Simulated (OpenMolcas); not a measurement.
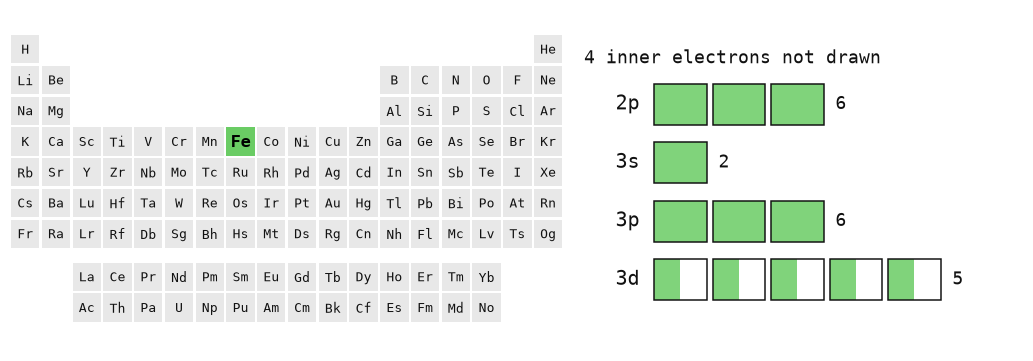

Figure 1. Left, the place of iron in the periodic table; right, the outer shells of the leading configuration of the lowest level: a box for each of the 2l + 1 orbitals, shaded by the share of the shell that is filled, with the electron count at the right.

**Multiconfigurational calculation for Fe³⁺ (part 1 of 2)**

Fe³⁺, among 6 point charges of −2 e at 2 Å, octahedron (Oh), whose field is part of the energies. Computed at this level: state-averaged CASSCF, active space 5 electrons in the shell 3d, basis ANO-RCC-VDZP, DKH2 scalar Hamiltonian, spin-orbit coupling by RASSI with atomic mean-field integrals (OpenMolcas).

Input file:
```
&GATEWAY
Coord
1

Fe 0.0 0.0 0.0
Basis=ANO-RCC-VDZP
Group=XYZ
NoMove
AngMom=0.0 0.0 0.0
AMFI
XField
3 Angstrom 0
2.000000 0.000000 0.000000 -2.000000
0.000000 2.000000 0.000000 -2.000000
0.000000 0.000000 2.000000 -2.000000
&SEWARD
&RASSCF
FileOrb=start.orb
Symmetry=1
Spin=6
nActEl=5 0 0
Inactive=3 6
Ras2=5 0
CIRoot=1 1 1
SDav=1
CIMx=300
Iter=120 100
PrWF=0.3
OrbListing=Nothing
MaxOrb=0
>>> COPY $Project.JobIph JOB001
&RASSCF
FileOrb=start.orb
Symmetry=1
Spin=4
nActEl=5 0 0
Inactive=3 6
Ras2=5 0
CIRoot=24 24 1
SDav=24
CIMx=300
Iter=120 100
PrWF=0.3
OrbListing=Nothing
MaxOrb=0
>>> COPY $Project.JobIph JOB002
&RASSCF
FileOrb=start.orb
Symmetry=1
Spin=2
nActEl=5 0 0
Inactive=3 6
Ras2=5 0
CIRoot=75 75 1
SDav=75
CIMx=300
Iter=120 100
PrWF=0.3
OrbListing=Nothing
MaxOrb=0
>>> COPY $Project.JobIph JOB003
&RASSI
NrOfJobIphs=3 1 24 75
1
1 2 3 4 5 6 7 8 9 10 11 12 13 14 15 16 17 18 19 20 21 22 23 24
1 2 3 4 5 6 7 8 9 10 11 12 13 14 15 16 17 18 19 20 21 22 23 24 25 26 27
28 29 30 31 32 33 34 35 36 37 38 39 40 41 42 43 44 45 46 47 48 49 50 51
52 53 54 55 56 57 58 59 60 61 62 63 64 65 66 67 68 69 70 71 72 73 74 75
IphNames
JOB001
JOB002
JOB003
EJob
SpinOrbit
DIPRint=1.0
SOCoupling=1000.0
Subsets=2
Property=9
'ANGMOM' 1 'ANGMOM' 2 'ANGMOM' 3 'MLTPL  1' 1 'MLTPL  1' 2 'MLTPL  1' 3
'AMFI' 1 'AMFI' 2 'AMFI' 3
SOProperty=3
'ANGMOM' 1 'ANGMOM' 2 'ANGMOM' 3
```

The file start.orb holds starting orbitals from an earlier step. A driver script formed the levels outside the program, from RASSI's spin-orbit matrix and the active-space energies, averaged over the components of each term or state.

Run as:
```bash
OMP_NUM_THREADS=1 MOLCAS_MEM=1689 MOLCAS_PROJECT=a pymolcas a.inp > a.log  # once for each step of the input, in one work folder
```

Output (extracts):
```
--- SEWARD ---
Basis set label: FE.ANO-RCC...5S4P2D1F.

      Electronic valence basis set:
      ------------------
      Associated Effective Charge  26.000000 au
      Associated Actual Charge     26.000000 au
      Nuclear Model: Point charge

      Shell  nPrim  nBasis  Cartesian Spherical Contaminant
         s      21       5        X
         p      15       4        X
         d      10       2                 X
         f       6       1                 X
                  Relativistic Douglas-Kroll-Hess integrals:
                    - DKH order of Hamiltonian: 2
                    - DKH order of Properties : 0
                  Atomic mean-field integrals
--- RASSCF ---
Wave function specifications:
      -----------------------------

      Number of closed shell electrons          18
      Number of electrons in active shells       5
      Max number of holes in RAS1 space          0
      Max nr of electrons in RAS3 space          0
      Number of inactive orbitals                9
      Number of active orbitals                  5
      Number of secondary orbitals              20
      Spin quantum number                      2.5
      State symmetry                             1
Orbital specifications:
      -----------------------

      Symmetry species                           1   2
                                                ag  au
      Frozen orbitals                            0   0
      Inactive orbitals                          3   6
      Active orbitals                            5   0
      RAS1 orbitals                              0   0
      RAS2 orbitals                              5   0
      RAS3 orbitals                              0   0
      Secondary orbitals                         7  13
      Deleted orbitals                           0   0
      Number of basis functions                 15  19
      Number of CSFs                             1
      Number of root(s) required                 1
      Iter CI   SX   CI       RASSCF       Energy    max ROT     max BLB   max BLB  Level Ln srch  Step   QN
          iter iter root      energy       change     param      element    value   shift minimum  type update
 Nr of preliminary CI iterations:   1
      Total energies have been shifted. Add                -1000.00 au
        1   1    6    1  -278.72505733    0.00E+00  -1.82E-01*   6  13 1  3.84E-01*  0.15   0.00    SX    NO
        2   1    5    1  -278.97815330   -2.53E-01*  4.04E-02    6  12 2  2.57E-01*  0.50   0.00    SX    NO
        3   1    5    1  -279.00280027   -2.46E-02*  1.77E-02    6  12 2 -4.43E-02*  0.38   0.00    SX    NO
        4   1    5    1  -279.00494400   -2.14E-03*  5.43E-03    6  12 2  2.51E-02*  0.43   0.00    SX    NO
        5   1    5    1  -279.00523441   -2.90E-04* -1.55E-03    6  12 2 -7.15E-03*  0.41   0.74    QN   YES
        6   1    4    1  -279.00527583   -4.14E-05* -8.91E-05    5  11 2  2.42E-04*  0.41   1.01    QN   YES
        7   1    3    1  -279.00527591   -8.42E-08* -2.22E-05    5  11 2  7.02E-05   0.41   1.28    QN   YES
        8   1    2    1  -279.00527592   -4.58E-09  -1.56E-07    4   7 2 -1.14E-06   0.41   1.00    QN   YES
      Convergence after  8 iterations
        9   1    2    1  -279.00527592   -9.09E-13  -1.56E-07    5   8 2 -1.80E-07   0.41   1.00    QN   YES
      Natural orbitals and occupation numbers for root  1
      sym 1:   1.000000   1.000000   1.000000   1.000000   1.000000
::    RASSCF root number  1 Total energy:  -1279.00527592
--- RASSCF ---
Wave function specifications:
      -----------------------------

      Number of closed shell electrons          18
      Number of electrons in active shells       5
      Max number of holes in RAS1 space          0
      Max nr of electrons in RAS3 space          0
      Number of inactive orbitals                9
      Number of active orbitals                  5
      Number of secondary orbitals              20
      Spin quantum number                      1.5
      State symmetry                             1
Orbital specifications:
      -----------------------

      Symmetry species                           1   2
                                                ag  au
      Frozen orbitals                            0   0
      Inactive orbitals                          3   6
      Active orbitals                            5   0
      RAS1 orbitals                              0   0
      RAS2 orbitals                              5   0
      RAS3 orbitals                              0   0
      Secondary orbitals                         7  13
      Deleted orbitals                           0   0
      Number of basis functions                 15  19
      Number of CSFs                            24
      Number of root(s) required                24
      Iter CI   SX   CI       RASSCF       Energy    max ROT     max BLB   max BLB  Level Ln srch  Step   QN
          iter iter root      energy       change     param      element    value   shift minimum  type update
 Nr of preliminary CI iterations:   1
      Total energies have been shifted. Add                -1000.00 au
        1   1    3    0  -278.78851201    0.00E+00   1.42E-02    8  15 1 -2.37E-02*  0.41   0.00    SX    NO
        2   1    5    0  -278.78990837   -1.40E-03*  1.84E-03    6  10 2 -1.98E-02*  0.39   0.00    SX    NO
        3   1    4    0  -278.79003590   -1.28E-04* -1.56E-03    6  10 2  2.70E-03*  0.39   0.00    SX    NO
        4   1    4    0  -278.79005039   -1.45E-05* -3.65E-04    6  10 2 -2.13E-03*  0.39   0.00    SX    NO
        5   1    4    0  -278.79005222   -1.83E-06* -1.42E-04    6  10 2  5.36E-04*  0.39   0.74    QN   YES
        6   1    3    0  -278.79005250   -2.84E-07*  1.29E-05    6  10 2 -3.30E-05   0.39   1.02    QN   YES
        7   1    3    0  -278.79005250   -1.91E-09   2.80E-06    6  10 2 -9.82E-06   0.39   1.24    QN   YES
      Convergence after  7 iterations
        8   1    3    0  -278.79005250   -8.73E-11   2.80E-06    8  15 1  2.55E-07   0.39   1.24    QN   YES
      Natural orbitals and occupation numbers for root  1
      sym 1:   1.601333   1.014194   0.890260   1.103161   0.391053
      Natural orbitals and occupation numbers for root  2
      sym 1:   1.018922   1.681214   0.317190   1.012282   0.970392
      Natural orbitals and occupation numbers for root  3
      sym 1:   1.081834   1.018686   0.374532   1.617284   0.907664
::    RASSCF root number  1 Total energy:  -1278.84159596
::    RASSCF root number  2 Total energy:  -1278.84159596
::    RASSCF root number  3 Total energy:  -1278.84159596
::    RASSCF root number  4 Total energy:  -1278.83678131
::    RASSCF root number  5 Total energy:  -1278.83678131
::    RASSCF root number  6 Total energy:  -1278.83678131
::    RASSCF root number  7 Total energy:  -1278.83535542
::    RASSCF root number  8 Total energy:  -1278.83535542
::    RASSCF root number  9 Total energy:  -1278.83482839
::    RASSCF root number 10 Total energy:  -1278.80288086
::    RASSCF root number 11 Total energy:  -1278.80288086
::    RASSCF root number 12 Total energy:  -1278.80288086
::    RASSCF root number 13 Total energy:  -1278.79647094
::    RASSCF root number 14 Total energy:  -1278.79647094
::    RASSCF root number 15 Total energy:  -1278.79647094
::    RASSCF root number 16 Total energy:  -1278.79335612
::    RASSCF root number 17 Total energy:  -1278.79335612
::    RASSCF root number 18 Total energy:  -1278.72245175
::    RASSCF root number 19 Total energy:  -1278.72245175
::    RASSCF root number 20 Total energy:  -1278.72245175
::    RASSCF root number 21 Total energy:  -1278.71722925
::    RASSCF root number 22 Total energy:  -1278.71722925
::    RASSCF root number 23 Total energy:  -1278.71722925
::    RASSCF root number 24 Total energy:  -1278.71677835
--- RASSCF ---
Wave function specifications:
      -----------------------------

      Number of closed shell electrons          18
      Number of electrons in active shells       5
      Max number of holes in RAS1 space          0
      Max nr of electrons in RAS3 space          0
      Number of inactive orbitals                9
      Number of active orbitals                  5
      Number of secondary orbitals              20
      Spin quantum number                      0.5
      State symmetry                             1
Orbital specifications:
      -----------------------

      Symmetry species                           1   2
                                                ag  au
      Frozen orbitals                            0   0
      Inactive orbitals                          3   6
      Active orbitals                            5   0
      RAS1 orbitals                              0   0
      RAS2 orbitals                              5   0
      RAS3 orbitals                              0   0
      Secondary orbitals                         7  13
      Deleted orbitals                           0   0
      Number of basis functions                 15  19
      Number of CSFs                            75
      Number of root(s) required                75
      Iter CI   SX   CI       RASSCF       Energy    max ROT     max BLB   max BLB  Level Ln srch  Step   QN
          iter iter root      energy       change     param      element    value   shift minimum  type update
 Nr of preliminary CI iterations:   1
      Total energies have been shifted. Add                -1000.00 au
        1   1    3    0  -278.66184675    0.00E+00   7.76E-03    6  13 1 -1.44E-02*  0.39   0.00    SX    NO
        2   1    5    0  -278.66235158   -5.05E-04*  1.18E-03    6  10 2 -1.22E-02*  0.37   0.00    SX    NO
        3   1    4    0  -278.66240006   -4.85E-05*  8.75E-04    6  10 2  1.86E-03*  0.38   0.00    SX    NO
        4   1    4    0  -278.66240592   -5.86E-06* -2.44E-04    6  10 2 -1.39E-03*  0.38   0.00    SX    NO
        5   1    4    0  -278.66240671   -7.91E-07* -8.35E-05    6  10 2  3.78E-04*  0.38   0.73    QN   YES
        6   1    3    0  -278.66240684   -1.33E-07*  6.10E-06    6  10 2 -2.06E-05   0.38   1.02    QN   YES
        7   1    3    0  -278.66240684   -6.44E-10   1.40E-06    6  10 2 -5.97E-06   0.38   1.26    QN   YES
      Convergence after  7 iterations
        8   1    3    0  -278.66240684   -3.07E-11   1.40E-06    6  13 1  1.04E-07   0.38   1.26    QN   YES
      Natural orbitals and occupation numbers for root  1
      sym 1:   1.542002   1.520565   0.443033   0.469972   1.024429
      Natural orbitals and occupation numbers for root  2
      sym 1:   1.024986   1.541702   0.442818   1.520011   0.470482
      Natural orbitals and occupation numbers for root  3
      sym 1:   1.484192   1.485230   0.531765   1.081688   0.417125
::    RASSCF root number  1 Total energy:  -1278.77117532
::    RASSCF root number  2 Total energy:  -1278.77117532
::    RASSCF root number  3 Total energy:  -1278.77117532
::    RASSCF root number  4 Total energy:  -1278.76850076
::    RASSCF root number  5 Total energy:  -1278.76693160
::    RASSCF root number  6 Total energy:  -1278.76693160
::    RASSCF root number  7 Total energy:  -1278.76693160
::    RASSCF root number  8 Total energy:  -1278.76630332
::    RASSCF root number  9 Total energy:  -1278.76630332
::    RASSCF root number 10 Total energy:  -1278.76630332
::    RASSCF root number 11 Total energy:  -1278.76507118
::    RASSCF root number 12 Total energy:  -1278.76507118
::    RASSCF root number 13 Total energy:  -1278.76287872
::    RASSCF root number 14 Total energy:  -1278.74170632
::    RASSCF root number 15 Total energy:  -1278.74170632
::    RASSCF root number 16 Total energy:  -1278.74170632
::    RASSCF root number 17 Total energy:  -1278.73498266
::    RASSCF root number 18 Total energy:  -1278.73498266
::    RASSCF root number 19 Total energy:  -1278.72691797
::    RASSCF root number 20 Total energy:  -1278.72691797
::    RASSCF root number 21 Total energy:  -1278.72691797
::    RASSCF root number 22 Total energy:  -1278.72259401
::    RASSCF root number 23 Total energy:  -1278.72031188
::    RASSCF root number 24 Total energy:  -1278.72031188
::    RASSCF root number 25 Total energy:  -1278.72031188
::    RASSCF root number 26 Total energy:  -1278.71050541
::    RASSCF root number 27 Total energy:  -1278.71050541
::    RASSCF root number 28 Total energy:  -1278.71050541
::    RASSCF root number 29 Total energy:  -1278.70798038
::    RASSCF root number 30 Total energy:  -1278.70798038
```

(Continued in part 2.) Outcome of the run: converged.

Time and hardware: the OpenMolcas run behind this needed 37 s on one thread (processor not recorded).
